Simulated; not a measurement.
# Bands of SiC along high-symmetry lines under strain

Moissanite (SiC) (space group P6₃mc, No. 186), with a = 3.076 Å and c = 5.048 Å. An LDA calculation by the program (a plane-wave cutoff of 420 eV and 6 × 6 × 4 k-points). Changes of the cell edges count from the unstrained cell. Each panel has its zero at its own valence-band top.

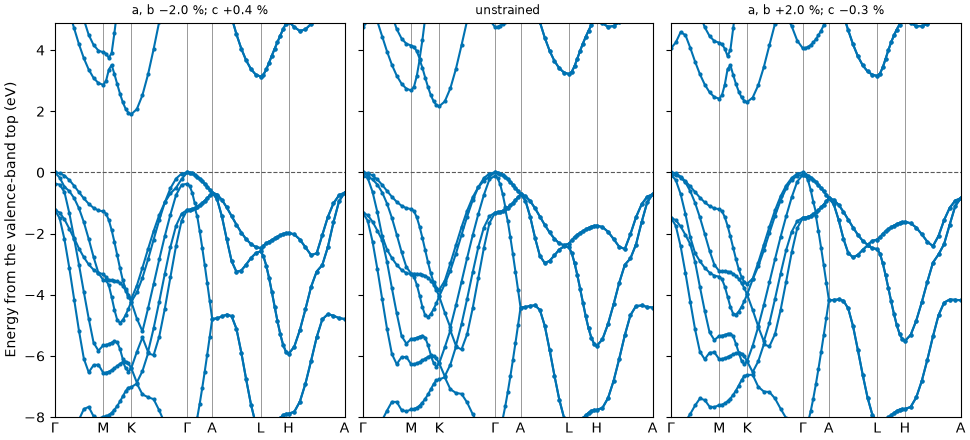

| cell | gap on the path (eV) | smallest vertical gap (eV) | valence top | conduction bottom |
| --- | --- | --- | --- | --- |
| a, b −2.0 %; c +0.4 % | 1.90 | 4.14 | Γ | K |
| unstrained | 2.16 | 3.88 | Γ | K |
| a, b +2.0 %; c −0.3 % | 2.30 | 3.61 | Γ | K |

The gap on this path is largest at a, b +2.0 %; c −0.3 %, 2.30 eV, and smallest at a, b −2.0 %; c +0.4 %, 1.90 eV. Gaps from LDA tend to fall short of measured ones, often by a third or more.

Measured cost of the runs behind these results (SCF and bands, LDA, SiC, 4 atoms, k-mesh 6×6×4, cutoff 420 eV): 3 runs, 1.8 to 2 s each, on 14 threads of Arm Neoverse V2, shared host.
